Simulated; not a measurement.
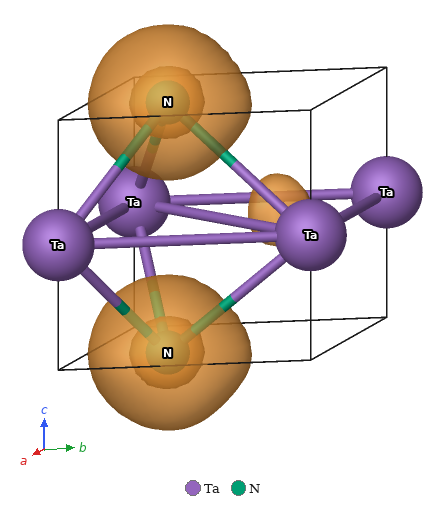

*TaN. Isosurface of the electron localisation function at 0.65 (orange), seen slightly off an axis. Core shells and regions of very low density are left out. Sticks mark near contacts.*

Space group P-6m2; computed pressure about −5 GPa in this cell.

Method: Kohn-Sham DFT of a periodic cell, PBEsol, spin-orbit coupling, built-in PAW.

Core electrons are frozen (PAW), and the valence fields are smoothed inside the atomic spheres.

The calculation's input:

```
crystal:
  lattice:
    - [2.938, 0.0, 0.0]
    - [-1.469, 2.5443826363, 0.0]
    - [0.0, 0.0, 2.883]
  atoms:
    - { symbol: Ta, position: [0.0, 0.0, 0.5] }
    - { symbol: "N", position: [0.6666666667, 0.3333333333, 0.0] }
hamiltonian:
  xc: pbesol
  pseudopotentials: { kind: paw_fr }
magnetization:
  noncollinear: true
  spin_orbit: true
kpoints:
  mp_grid: { grid: [10, 10, 9] }
  band_path:
    path:
      - [[0.0, 0.0, 0.0], [0.5, 0.0, 0.0], [0.3333333333, 0.3333333333, 0.0], [0.0, 0.0, 0.0], [0.0, 0.0, 0.5], [0.5, 0.0, 0.5], [0.3333333333, 0.3333333333, 0.5], [0.0, 0.0, 0.5]]
      - [[0.5, 0.0, 0.5], [0.5, 0.0, 0.0]]
      - [[0.3333333333, 0.3333333333, 0.0], [0.3333333333, 0.3333333333, 0.5]]
    npoints: 14
scf:
  occupations: { method: fermi_dirac, width: 0.05 }
  n_extra_bands: 6
output:
  forces: true
  stress: true
  eigenvalues: true
  fatbands: false
  write_density: true
  write_potential: true
  elf: true
  volumetric_format: npy
```

Command:

```sh
dft run input.yaml --threads 2 --pin off --max-ram 5632MiB --backend cpu --events-out ev --progress --plain --runs-dir out
```

Below, planes, directions and counts refer to the conventional cell (a = 2.94 Å, b = 2.94 Å, c = 2.88 Å, α = 90.00°, β = 90.00°, γ = 120.00°).

**Where are the electrons localised?**

At this value the surface marks out one region wrapped around N (its valence shell) and one pocket between the atoms, centred on no nucleus (multi-centre or interstitial), counted in one cell of 2 atoms. Regions shared between cells count once. Profiles from the grid: Ta–N (2.23 Å): the ELF peaks at about 0.80 in the valence shell of N, 0.7 Å from its nucleus, and is about 0.20 at the midpoint: no localised pair shows between them. Ta–Ta (2.88 Å): the ELF is about 0.25 at the midpoint (no shared electron pair shows on this line).

The PBEsol band structure with spin-orbit coupling behind this (2 atoms in its input) needed 7.4 s (wall time) on 2 threads of Intel Xeon Platinum 8259CL (Skylake/Cascade Lake), with a peak memory of 0.48 GiB. The host was shared, so the time is rough. The program was a development build.
